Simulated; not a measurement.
# Single-point calculation of CH4BFO

- system: CH4BFO
- method: RKS PBE0-D4/def2-TZVPP

The geometry is the reactant side of a reaction. The reaction was set up to form F2–H4 and to break B1–F2 and O3–H4 (atoms counted from 1 in the order of the input); sticks are drawn by distance alone. The geometry comes from this level: PBE0-D4/def2-TZVP.

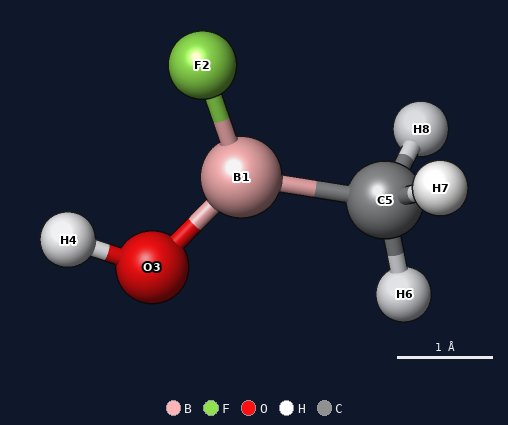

The input geometry (ball-and-stick view, seen at a tilt; atoms are numbered from 1 in the order of the input). Bond lengths as drawn: B–C 1.56 Å, B–F 1.34 Å, B–O 1.35 Å, C–H 1.09 Å and H–O 0.96 Å.

Input file
```yaml
crystal:
  periodic: [false, false, false]
  atoms:
    - {symbol: B, position_ang: [-0.002866, -0.205253, -0.516028]}
    - {symbol: F, position_ang: [0.918530, -0.896758, -1.205431]}
    - {symbol: O, position_ang: [-1.173930, 0.079237, -1.131000]}
    - {symbol: H, position_ang: [-1.214709, -0.260417, -2.030310]}
    - {symbol: C, position_ang: [0.296186, 0.243199, 0.946140]}
    - {symbol: H, position_ang: [-0.534007, 0.788296, 1.394189]}
    - {symbol: H, position_ang: [1.187106, 0.877805, 0.972193]}
    - {symbol: H, position_ang: [0.523690, -0.626011, 1.570348]}
basis:
  gaussian: {orbitals: def2-TZVPP}
hamiltonian: {xc: pbe0, dispersion: d4}
output: {orbitals: {seedname: orbitals}}
```

Launch command:
```bash
dft run in.yaml --threads 2 --pin off --events-out ev --progress --plain --max-ram 4352MiB
```

What the program printed
```
Functional definition: PBE0
  name "PBE0"
  cite "Adamo & Barone, J. Chem. Phys. 110, 6158 (1999) doi:10.1063/1.478522"
  cite "Perdew, Burke & Ernzerhof, Phys. Rev. Lett. 77, 3865 (1996) doi:10.1103/PhysRevLett.77.3865"
  parent pbe
  parameter a = 0.25
  parameter kappa = 0.804
  parameter beta = 0.06672455060314922
  exchange = (1 - a)*pbe_x(kappa = kappa, mu = beta*pi^2/3) + a*exact_x
  correlation = pbe_c(beta = beta)
892 factors; their error is unknown
mean field evaluation 1: about -6533.7220 eV, gradient 6.7e1 eV
mean field evaluation 2: about -6529.3729 eV, gradient 8.2e1 eV
mean field evaluation 4: about -6541.7154 eV, gradient 2.9e0 eV
mean field evaluation 8: about -6541.7266 eV, gradient 2.7e-2 eV
mean field evaluation 16: about -6541.7385 eV, gradient 5.2e-5 eV
mean field -6541.73852019 eV, -240.4044564673 hartree, gradient 5.2e-5 eV, S^2 0.000000; 0 other end points of the search recorded, 0 dependent functions left out
reference -6541.73854857 eV, -240.4044575104 hartree; 16, 16 occupied and 164, 164 virtual orbitals, 892 factors
Total energy: -6541.81958026 eV, -240.4074353700 hartree
```

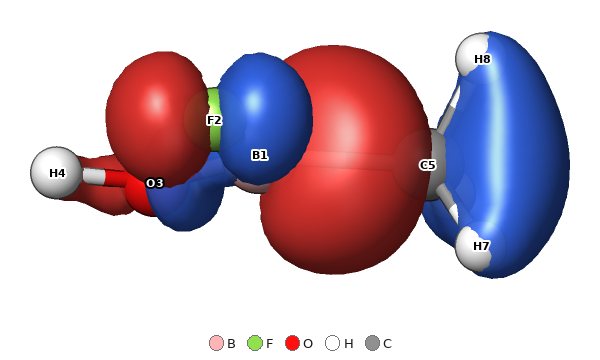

The HOMO at ±0.15 Å⁻³ᐟ² (red and blue are the two phases), seen from the side. It lies mainly on C5 (40 %), B1 (20 %) and F2 (20 %). Its energy is −9.89 eV.

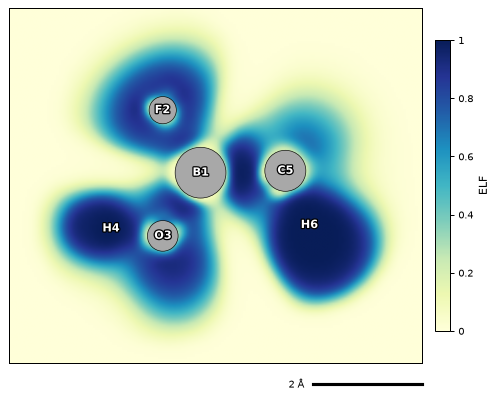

Electron localisation function on the plane of atoms O3, B1 and C5. Grey discs, where drawn, cover atomic cores. Atoms in the plane: B, F, O, H and C. C–B (1.56 Å): the ELF peaks at about 1 between the atoms, which marks localised, shared-pair bonding. C–H (1.09 Å): the ELF climbs to about 1 towards the hydrogen (a covalent bond by its length).

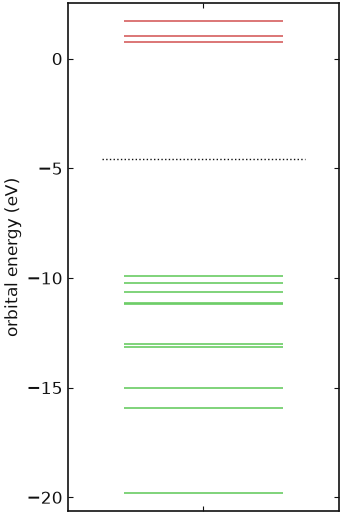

Orbital energies near the frontier; the dotted line parts filled from empty levels, and levels within 0.02 eV of each other stand side by side. Highest filled −9.89 eV, lowest empty 0.76 eV, 10.65 eV apart.

Summary

- outcome: converged
- total energy: −6541.8196 eV
- mean-field energy: −6541.7385 eV
- dispersion energy: −0.0810 eV
- SCF solution under orbital rotations: stable
- HOMO: −9.89 eV
- LUMO: 0.76 eV
- hardware: 2 threads of Arm Neoverse V1, 23 GiB of memory available, shared host
- wall time: 2.2 s (CPU time 4.2 s)
- peak memory: 0.35 GiB
